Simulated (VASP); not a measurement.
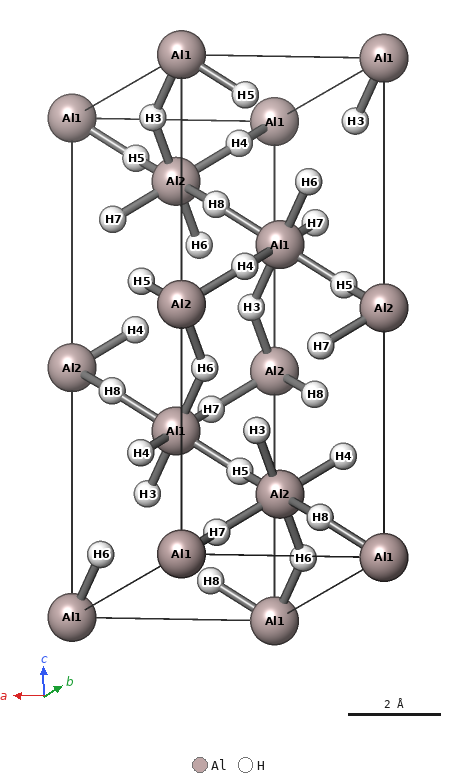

*The starting structure (ball-and-stick view of the cell 3 times as large as that of the calculation, set on its symmetry axes, seen at an oblique angle; atoms are numbered from 1 in the order of the input).*

Near neighbours in the crystal (not all of them lie inside the picture): Al has 6 H at 1.70 Å; H has 2 Al at 1.70 Å.

**Molecular dynamics, with input and output: AlH3 (part 1 of 4)**

- system: AlH3 (R-3c, 8 atoms in the cell)
- method: Kohn-Sham DFT of a periodic cell, PBE, VASP PAW PBE potentials, recommended, no spin polarisation (VASP 6.6.1)

The structure derives from an entry of the Crystallography Open Database.

INCAR
```
PREC = Accurate
ENCUT = 520
EDIFF = 1E-5
ISMEAR = -1
SIGMA = 0.05
LREAL = False
LASPH = True
NELM = 100
ALGO = Normal
ISIF = 2
LWAVE = False
LCHARG = False
GGA = PE
IBRION = 0
NSW = 20
POTIM = 0.5
TEBEG = 900.0
TEEND = 900.0
ISYM = 0
NELMIN = 4
RANDOM_SEED = 952500 0 0
MDALGO = 1
ANDERSEN_PROB = 0.0
```

KPOINTS
```
regular mesh
0
Gamma
  4 4 4
```

POSCAR
```
AlH3
1.0
    2.2060861200      3.8210532500      0.0000001600
   -2.2060861200      3.8210532500      0.0000001600
    0.0000000000     -2.5473690000      3.9017408900
Al H
2 6
Direct
    0.0000000000      0.0000000000      0.0000000000
    0.5000000000      0.5000000000      0.5000000000
    0.8780000000      0.6220000000      0.7500000000
    0.2500000000      0.8780000000      0.7500000000
    0.6220000000      0.2500000000      0.7500000000
    0.1220000000      0.3780000000      0.2500000000
    0.7500000000      0.1220000000      0.2500000000
    0.3780000000      0.7500000000      0.2500000000
```

Machine: 1 thread of AMD EPYC (Zen 5), 450 GiB of memory available, shared host.

Run as:
```bash
cat potpaw_PBE.64/Al/POTCAR potpaw_PBE.64/H/POTCAR > POTCAR
mpirun -np 1 vasp_std > vasp.out
```

OSZICAR
```
N       E                     dE             d eps       ncg     rms          rms(c)
DAV:   1     0.771606764151E+01    0.77161E+01   -0.45532E+03   792   0.846E+02
DAV:   2    -0.274434922719E+02   -0.35160E+02   -0.33311E+02  1051   0.120E+02
DAV:   3    -0.291489662754E+02   -0.17055E+01   -0.17018E+01  1023   0.288E+01
DAV:   4    -0.291617014304E+02   -0.12735E-01   -0.12734E-01   957   0.277E+00
DAV:   5    -0.291619462138E+02   -0.24478E-03   -0.24478E-03  1033   0.389E-01    0.823E+00
DAV:   6    -0.281768420350E+02    0.98510E+00   -0.53147E-01   918   0.455E+00    0.441E+00
DAV:   7    -0.277929543656E+02    0.38389E+00   -0.86629E-01   882   0.623E+00    0.585E-01
DAV:   8    -0.278002136544E+02   -0.72593E-02   -0.17864E-02   906   0.104E+00    0.226E-01
DAV:   9    -0.278009871392E+02   -0.77348E-03   -0.11776E-03   949   0.267E-01    0.112E-01
DAV:  10    -0.278010817376E+02   -0.94598E-04   -0.39169E-04   870   0.129E-01    0.187E-02
DAV:  11    -0.278010831661E+02   -0.14285E-05   -0.13903E-05   777   0.293E-02
      1 T=   902. E= -.26984747E+02 F= -.27801083E+02 E0= -.27801083E+02  EK= 0.81634E+00 SP= 0.00E+00 SK= 0.00E+00
       N       E                     dE             d eps       ncg     rms          rms(c)
DAV:   1    -0.278003953713E+02    0.68637E-03   -0.11329E+00   816   0.922E+00    0.331E-01
DAV:   2    -0.277998871834E+02    0.50819E-03   -0.11826E-02   959   0.864E-01    0.197E-01
DAV:   3    -0.277992685501E+02    0.61863E-03   -0.13451E-03   927   0.207E-01    0.259E-02
DAV:   4    -0.277992685016E+02    0.48456E-07   -0.63101E-05   953   0.558E-02
      2 T=   900. E= -.26984743E+02 F= -.27799269E+02 E0= -.27799269E+02  EK= 0.81453E+00 SP= 0.00E+00 SK= 0.00E+00
       N       E                     dE             d eps       ncg     rms          rms(c)
DAV:   1    -0.277860251505E+02    0.13243E-01   -0.65072E-02   834   0.177E+00    0.279E-02
DAV:   2    -0.277862601055E+02   -0.23495E-03   -0.23263E-03   861   0.483E-01    0.256E-02
DAV:   3    -0.277862615848E+02   -0.14793E-05   -0.14637E-05   783   0.397E-02    0.206E-02
DAV:   4    -0.277862642457E+02   -0.26609E-05   -0.85277E-06   525   0.271E-02
      3 T=   886. E= -.26984702E+02 F= -.27786264E+02 E0= -.27786264E+02  EK= 0.80156E+00 SP= 0.00E+00 SK= 0.00E+00
       N       E                     dE             d eps       ncg     rms          rms(c)
DAV:   1    -0.277631147172E+02    0.23147E-01   -0.55790E-02   877   0.129E+00    0.182E-02
DAV:   2    -0.277632380382E+02   -0.12332E-03   -0.12430E-03   852   0.346E-01    0.145E-02
DAV:   3    -0.277632387454E+02   -0.70711E-06   -0.85366E-06   728   0.282E-02    0.969E-03
DAV:   4    -0.277632392425E+02   -0.49717E-06   -0.27042E-06   519   0.153E-02
      4 T=   861. E= -.26984592E+02 F= -.27763239E+02 E0= -.27763239E+02  EK= 0.77865E+00 SP= 0.00E+00 SK= 0.00E+00
       N       E                     dE             d eps       ncg     rms          rms(c)
DAV:   1    -0.277316972649E+02    0.31541E-01   -0.53516E-02   883   0.120E+00    0.104E-02
DAV:   2    -0.277317916281E+02   -0.94363E-04   -0.92635E-04   858   0.321E-01    0.122E-02
DAV:   3    -0.277317924249E+02   -0.79684E-06   -0.46228E-06   677   0.208E-02    0.109E-02
DAV:   4    -0.277317946272E+02   -0.22023E-05   -0.14481E-06   519   0.137E-02
      5 T=   826. E= -.26984457E+02 F= -.27731795E+02 E0= -.27731795E+02  EK= 0.74734E+00 SP= 0.00E+00 SK= 0.00E+00
       N       E                     dE             d eps       ncg     rms          rms(c)
DAV:   1    -0.276937086194E+02    0.38084E-01   -0.49152E-02   876   0.112E+00    0.134E-02
DAV:   2    -0.276937744040E+02   -0.65785E-04   -0.65712E-04   857   0.276E-01    0.101E-02
DAV:   3    -0.276937749533E+02   -0.54935E-06   -0.37780E-06   617   0.187E-02    0.712E-03
DAV:   4    -0.276937754404E+02   -0.48705E-06   -0.11233E-06   507   0.106E-02
      6 T=   784. E= -.26984321E+02 F= -.27693775E+02 E0= -.27693775E+02  EK= 0.70945E+00 SP= 0.00E+00 SK= 0.00E+00
       N       E                     dE             d eps       ncg     rms          rms(c)
DAV:   1    -0.276510508853E+02    0.42724E-01   -0.44174E-02   841   0.105E+00    0.514E-03
DAV:   2    -0.276510953885E+02   -0.44503E-04   -0.43693E-04   867   0.238E-01    0.848E-03
DAV:   3    -0.276510956113E+02   -0.22286E-06   -0.20079E-06   595   0.144E-02    0.788E-03
DAV:   4    -0.276510960376E+02   -0.42622E-06   -0.51325E-07   492   0.712E-03
      7 T=   737. E= -.26984194E+02 F= -.27651096E+02 E0= -.27651096E+02  EK= 0.66690E+00 SP= 0.00E+00 SK= 0.00E+00
       N       E                     dE             d eps       ncg     rms          rms(c)
DAV:   1    -0.276055507216E+02    0.45545E-01   -0.39707E-02   873   0.986E-01    0.108E-02
DAV:   2    -0.276055882419E+02   -0.37520E-04   -0.37105E-04   840   0.224E-01    0.772E-03
DAV:   3    -0.276055886488E+02   -0.40690E-06   -0.17874E-06   554   0.131E-02    0.560E-03
DAV:   4    -0.276055891204E+02   -0.47155E-06   -0.60611E-07   450   0.829E-03
      8 T=   687. E= -.26984081E+02 F= -.27605589E+02 E0= -.27605589E+02  EK= 0.62151E+00 SP= 0.00E+00 SK= 0.00E+00
       N       E                     dE             d eps       ncg     rms          rms(c)
DAV:   1    -0.275588586346E+02    0.46730E-01   -0.35169E-02   876   0.912E-01    0.371E-03
DAV:   2    -0.275588878061E+02   -0.29172E-04   -0.28704E-04   869   0.195E-01    0.619E-03
DAV:   3    -0.275588879630E+02   -0.15690E-06   -0.12139E-06   507   0.109E-02    0.548E-03
DAV:   4    -0.275588882004E+02   -0.23739E-06   -0.36799E-07   441   0.602E-03
      9 T=   635. E= -.26983986E+02 F= -.27558888E+02 E0= -.27558888E+02  EK= 0.57490E+00 SP= 0.00E+00 SK= 0.00E+00
       N       E                     dE             d eps       ncg     rms          rms(c)
DAV:   1    -0.275123361453E+02    0.46552E-01   -0.30771E-02   863   0.853E-01    0.696E-03
DAV:   2    -0.275123590253E+02   -0.22880E-04   -0.22579E-04   861   0.178E-01    0.594E-03
DAV:   3    -0.275123592272E+02   -0.20184E-06   -0.98516E-07   528   0.981E-03    0.469E-03
DAV:   4    -0.275123595516E+02   -0.32442E-06   -0.36056E-07   456   0.635E-03
     10 T=   584. E= -.26983912E+02 F= -.27512360E+02 E0= -.27512360E+02  EK= 0.52845E+00 SP= 0.00E+00 SK= 0.00E+00
       N       E                     dE             d eps       ncg     rms          rms(c)
DAV:   1    -0.274670585444E+02    0.45301E-01   -0.26958E-02   852   0.792E-01    0.393E-03
DAV:   2    -0.274670773755E+02   -0.18831E-04   -0.18551E-04   867   0.161E-01    0.460E-03
DAV:   3    -0.274670774937E+02   -0.11826E-06   -0.70815E-07   462   0.836E-03    0.391E-03
DAV:   4    -0.274670776727E+02   -0.17902E-06   -0.21989E-07   441   0.472E-03
     11 T=   534. E= -.26983855E+02 F= -.27467078E+02 E0= -.27467078E+02  EK= 0.48322E+00 SP= 0.00E+00 SK= 0.00E+00
       N       E                     dE             d eps       ncg     rms          rms(c)
DAV:   1    -0.274238290557E+02    0.43248E-01   -0.23143E-02   869   0.734E-01    0.450E-03
DAV:   2    -0.274238437031E+02   -0.14647E-04   -0.14458E-04   864   0.144E-01    0.463E-03
DAV:   3    -0.274238438040E+02   -0.10099E-06   -0.55650E-07   492   0.750E-03    0.388E-03
DAV:   4    -0.274238439988E+02   -0.19471E-06   -0.21613E-07   444   0.475E-03
     12 T=   486. E= -.26983814E+02 F= -.27423844E+02 E0= -.27423844E+02  EK= 0.44003E+00 SP= 0.00E+00 SK= 0.00E+00
       N       E                     dE             d eps       ncg     rms          rms(c)
DAV:   1    -0.273832150330E+02    0.40629E-01   -0.19880E-02   872   0.681E-01    0.375E-03
DAV:   2    -0.273832272256E+02   -0.12193E-04   -0.12036E-04   858   0.131E-01    0.386E-03
DAV:   3    -0.273832273061E+02   -0.80506E-07   -0.42581E-07   477   0.659E-03    0.322E-03
DAV:   4    -0.273832274415E+02   -0.13544E-06   -0.16349E-07   444   0.397E-03
     13 T=   441. E= -.26983784E+02 F= -.27383227E+02 E0= -.27383227E+02  EK= 0.39944E+00 SP= 0.00E+00 SK= 0.00E+00
       N       E                     dE             d eps       ncg     rms          rms(c)
DAV:   1    -0.273456187734E+02    0.37609E-01   -0.17026E-02   848   0.632E-01    0.334E-03
DAV:   2    -0.273456290337E+02   -0.10260E-04   -0.10152E-04   891   0.119E-01    0.380E-03
DAV:   3    -0.273456290914E+02   -0.57774E-07   -0.36753E-07   471   0.613E-03    0.324E-03
DAV:   4    -0.273456292067E+02   -0.11522E-06   -0.15954E-07   447   0.377E-03
     14 T=   400. E= -.26983760E+02 F= -.27345629E+02 E0= -.27345629E+02  EK= 0.36187E+00 SP= 0.00E+00 SK= 0.00E+00
       N       E                     dE             d eps       ncg     rms          rms(c)
DAV:   1    -0.273113469405E+02    0.34282E-01   -0.14541E-02   863   0.587E-01    0.333E-03
DAV:   2    -0.273113557465E+02   -0.88060E-05   -0.87272E-05   858   0.110E-01    0.350E-03
DAV:   3    -0.273113557964E+02   -0.49872E-07   -0.31093E-07   471   0.562E-03    0.296E-03
DAV:   4    -0.273113558938E+02   -0.97482E-07   -0.14393E-07   423   0.347E-03
     15 T=   362. E= -.26983739E+02 F= -.27311356E+02 E0= -.27311356E+02  EK= 0.32762E+00 SP= 0.00E+00 SK= 0.00E+00
       N       E                     dE             d eps       ncg     rms          rms(c)
DAV:   1    -0.272806727452E+02    0.30683E-01   -0.12425E-02   825   0.547E-01    0.288E-03
DAV:   2    -0.272806804582E+02   -0.77130E-05   -0.76563E-05   870   0.101E-01    0.332E-03
DAV:   3    -0.272806804922E+02   -0.34043E-07   -0.28519E-07   459   0.538E-03    0.286E-03
DAV:   4    -0.272806805583E+02   -0.66060E-07   -0.13807E-07   426   0.321E-03
     16 T=   328. E= -.26983718E+02 F= -.27280681E+02 E0= -.27280681E+02  EK= 0.29696E+00 SP= 0.00E+00 SK= 0.00E+00
       N       E                     dE             d eps       ncg     rms          rms(c)
DAV:   1    -0.272538748146E+02    0.26806E-01   -0.10635E-02   769   0.510E-01    0.283E-03
DAV:   2    -0.272538815421E+02   -0.67275E-05   -0.66878E-05   864   0.939E-02    0.322E-03
DAV:   3    -0.272538815674E+02   -0.25313E-07   -0.25469E-07   441   0.508E-03    0.279E-03
DAV:   4    -0.272538816162E+02   -0.48826E-07   -0.12971E-07   423   0.303E-03
     17 T=   299. E= -.26983696E+02 F= -.27253882E+02 E0= -.27253882E+02  EK= 0.27019E+00 SP= 0.00E+00 SK= 0.00E+00
       N       E                     dE             d eps       ncg     rms          rms(c)
DAV:   1    -0.272312622592E+02    0.22619E-01   -0.91808E-03   761   0.477E-01    0.269E-03
DAV:   2    -0.272312680670E+02   -0.58078E-05   -0.57793E-05   873   0.867E-02    0.304E-03
DAV:   3    -0.272312680841E+02   -0.17088E-07   -0.22351E-07   429   0.474E-03    0.263E-03
DAV:   4    -0.272312681131E+02   -0.28993E-07   -0.11880E-07   414   0.282E-03
     18 T=   274. E= -.26983672E+02 F= -.27231268E+02 E0= -.27231268E+02  EK= 0.24760E+00 SP= 0.00E+00 SK= 0.00E+00
       N       E                     dE             d eps       ncg     rms          rms(c)
DAV:   1    -0.272131735738E+02    0.18095E-01   -0.80508E-03   761   0.450E-01    0.252E-03
DAV:   2    -0.272131786542E+02   -0.50804E-05   -0.50613E-05   891   0.804E-02    0.285E-03
DAV:   3    -0.272131786643E+02   -0.10040E-07   -0.18634E-07   432   0.428E-03    0.247E-03
DAV:   4    -0.272131786782E+02   -0.13919E-07   -0.10482E-07   414   0.261E-03
     19 T=   254. E= -.26983649E+02 F= -.27213179E+02 E0= -.27213179E+02  EK= 0.22953E+00 SP= 0.00E+00 SK= 0.00E+00
       N       E                     dE             d eps       ncg     rms          rms(c)
DAV:   1    -0.271999516494E+02    0.13227E-01   -0.72216E-03   686   0.430E-01    0.233E-03
DAV:   2    -0.271999560499E+02   -0.44005E-05   -0.43848E-05   869   0.749E-02    0.267E-03
DAV:   3    -0.271999560539E+02   -0.40893E-08   -0.14399E-07   432   0.372E-03    0.232E-03
DAV:   4    -0.271999560574E+02   -0.34892E-08   -0.90949E-08   414   0.239E-03
     20 T=   239. E= -.26983627E+02 F= -.27199956E+02 E0= -.27199956E+02  EK= 0.21633E+00 SP= 0.00E+00 SK= 0.00E+00
```

Parts of OUTCAR
```
PREC = Accurate
   ENCUT = 520
   EDIFF = 1E-5
   ISMEAR = -1
   LREAL = False
   LASPH = True
   NELM = 100
   ISIF = 2
   GGA = PE
   IBRION = 0
   NSW = 20
   POTIM = 0.5
   TEBEG = 900.0
   ISYM = 0
   NELMIN = 4

 ion  position               nearest neighbor table
   1  0.000  0.000  0.000-   5 1.70   8 1.70   6 1.70   3 1.70   7 1.70   4 1.70   2 3.21   2 3.21
                             2 3.21   2 3.21   2 3.21   2 3.21
   2  0.500  0.500  0.500-   4 1.70   7 1.70   6 1.70   3 1.70   5 1.70   8 1.70   1 3.21   1 3.21
                             1 3.21   1 3.21   1 3.21   1 3.21
   3  0.878  0.622  0.750-   1 1.70   2 1.70
   4  0.250  0.878  0.750-   2 1.70   1 1.70
   5  0.622  0.250  0.750-   1 1.70   2 1.70
   6  0.122  0.378  0.250-   1 1.70   2 1.70
   7  0.750  0.122  0.250-   2 1.70   1 1.70
   8  0.378  0.750  0.250-   1 1.70   2 1.70

IMPORTANT INFORMATION: All symmetrisations will be switched off!
NOSYMM: (Re-)initialisation of all symmetry stuff for point group C_1.

----------------------------------------------------------------------------------------

                                     Primitive cell

  volume of cell :      65.7800

  direct lattice vectors                    reciprocal lattice vectors
     2.206086120  3.821053250  0.000000160     0.226645730  0.130853970  0.085431953
    -2.206086120  3.821053250  0.000000160    -0.226645730  0.130853970  0.085431953
     0.000000000 -2.547369000  3.901740890     0.000000000 -0.000000011  0.256295844

  length of vectors
     4.412172244  4.412172244  4.659685697     0.275299232  0.275299232  0.256295844

  position of ions in fractional coordinates (direct lattice)
     0.000000000  0.000000000  0.000000000
     0.500000000  0.500000000  0.500000000
     0.878000000  0.622000000  0.750000000
     0.250000000  0.878000000  0.750000000
     0.622000000  0.250000000  0.750000000
     0.122000000  0.378000000  0.250000000
     0.750000000  0.122000000  0.250000000
     0.378000000  0.750000000  0.250000000

  ion indices of the primitive-cell ions
   primitive index   ion index
                 1           1
                 2           2
                 3           3
                 4           4
                 5           5
                 6           6
                 7           7
                 8           8

----------------------------------------------------------------------------------------

 KPOINTS: regular mesh

Automatic generation of k-mesh.
 Grid dimensions read from file:
 generate k-points for:    4    4    4

 Generating k-lattice:

  Cartesian coordinates                     Fractional coordinates (reciprocal lattice)
     0.056661433  0.032713492  0.021357988     0.250000000 -0.000000000  0.000000000
    -0.056661433  0.032713492  0.021357988    -0.000000000  0.250000000  0.000000000
     0.000000000 -0.000000003  0.064073961     0.000000000  0.000000000  0.250000000

  Length of vectors
     0.068824808  0.068824808  0.064073961

  Shift w.r.t. Gamma in fractional coordinates (k-lattice)
     0.000000000  0.000000000  0.000000000

 Subroutine IBZKPT returns following result:
 ===========================================

 Found     36 irreducible k-points:

 Following reciprocal coordinates:
            Coordinates               Weight
  0.000000  0.000000  0.000000      1.000000
  0.250000  0.000000  0.000000      2.000000
  0.000000  0.250000  0.000000      2.000000
 -0.250000 -0.250000  0.250000      2.000000
  0.500000  0.000000  0.000000      1.000000
  0.000000  0.500000  0.000000      1.000000
  0.500000  0.500000  0.500000      1.000000
  0.250000  0.250000  0.000000      2.000000
  0.000000  0.250000 -0.250000      2.000000
 -0.250000 -0.000000  0.250000      2.000000
  0.500000  0.250000  0.000000      2.000000
 -0.250000  0.250000 -0.250000      2.000000
 -0.250000  0.250000  0.250000      2.000000
 -0.250000  0.500000  0.000000      2.000000
 -0.250000  0.500000  0.500000      2.000000
  0.500000  0.250000  0.500000      2.000000
 -0.250000  0.250000  0.000000      2.000000
  0.500000  0.250000 -0.250000      2.000000
 -0.250000  0.500000  0.250000      2.000000
  0.500000  0.500000  0.000000      1.000000
  0.000000  0.500000  0.500000      1.000000
  0.500000  0.000000  0.500000      1.000000
  0.000000  0.000000  0.250000      2.000000
  0.250000  0.000000  0.250000      2.000000
 [... further k-points ...]
   k-points           NKPTS =     36   k-points in BZ     NKDIM =     36   number of bands    NBANDS=     11
   number of dos      NEDOS =    301   number of ions     NIONS =      8
   total plane-waves  NPLWV =  46656
   dimension x,y,z NGX =    36 NGY =   36 NGZ =   36
   dimension x,y,z NGXF=    72 NGYF=   72 NGZF=   72
   ions per type =               2   6
   NGX,Y,Z   is equivalent  to a cutoff of  13.56, 13.56, 12.84 a.u.
   NGXF,Y,Z  is equivalent  to a cutoff of  27.13, 27.13, 25.69 a.u.
 SYSTEM =  unknown system
   PREC   = accura    normal or accurate (medium, high low for compatibility)
   ISTART =      0    job   : 0-new  1-cont  2-samecut
   ICHARG =      2    charge: 1-file 2-atom 10-const
   ISPIN  =      1    spin polarized calculation?
   LNONCOLLINEAR =      F non collinear calculations
   LSORBIT =      F    spin-orbit coupling
   LASPH  =      T    aspherical Exc in radial PAW
   ENCUT  =  520.0 eV  38.22 Ry    6.18 a.u.   8.20  8.20  8.66*2*pi/ulx,y,z
   NELM   =    100;   NELMIN=  4; NELMDL= -5     # of ELM steps
   EDIFF  = 0.1E-04   stopping-criterion for ELM
   LREAL  =      F    real-space projection
   EDIFFG = 0.1E-03   stopping-criterion for IOM
   NSW    =     20    number of steps for IOM
   IBRION =      0    ionic relax: 0-MD 1-quasi-New 2-CG
   NFREE  =      0    steps in history (QN), initial steepest desc. (CG)
   ISIF   =      2    stress and relaxation
   ISYM   =      0    0-nonsym 1-usesym 2-fastsym
   POTIM  = 0.5000    time-step for ionic-motion
   TEBEG  =  900.0;   TEEND  = 900.0 temperature during run
   PSTRESS=    0.0 pullay stress
   NELECT =      12.0000    total number of electrons
   NUPDOWN=      -1.0000    fix difference up-down
   EMIN   =  10.00;   EMAX   =-10.00  energy-range for DOS
   EFERMI =   0.00;   METHOD = LEGACY
   ISMEAR =    -1;   SIGMA  =   0.05  broadening in eV -4-tet -1-fermi 0-gaus
   EFERMI_NEDOS =   21; number of points for ismear=-14 and -15
   IALGO  =     38    algorithm
   IMIX   =      4    mixing-type and parameters
     AMIX     =   0.40;   BMIX     =  1.00
     AMIX_MAG =   1.60;   BMIX_MAG =  1.00
  volume/ion in A,a.u.               =       8.22        55.49
  Fermi-wavevector in a.u.,A,eV,Ry     =   0.928476  1.754565 11.729138  0.862067
  Thomas-Fermi vector in A             =   2.054656
   LORBIT       =      0    0 simple, 1 ext, 2 COOP (PROOUT), +10 PAW based schemes
   GGA     = PE    functional components
   LHFCALC =     F    Hartree Fock is set to
   AEXX    =    0.0000 exact exchange contribution
   IVDW    =     0    specifies the selected vdW correction
   LEPSILON=     F    determine dielectric tensor
   LRPA    =     F    only Hartree local field effects (RPA)
 molecular dynamics for ions
 non-spin polarized calculation
  energy-cutoff  :      520.00
  volume of cell :       65.78
 maximum number of plane-waves:      1788
 NGX is ok and might be reduce to    36
   NGX = 17   NGY = 17   NGZ = 17
```

Cost: the PBE dynamics run behind this (8 atoms in its input) took 2 min on one MPI rank of AMD EPYC 9R45 (Zen 5). The machine was shared with other jobs.
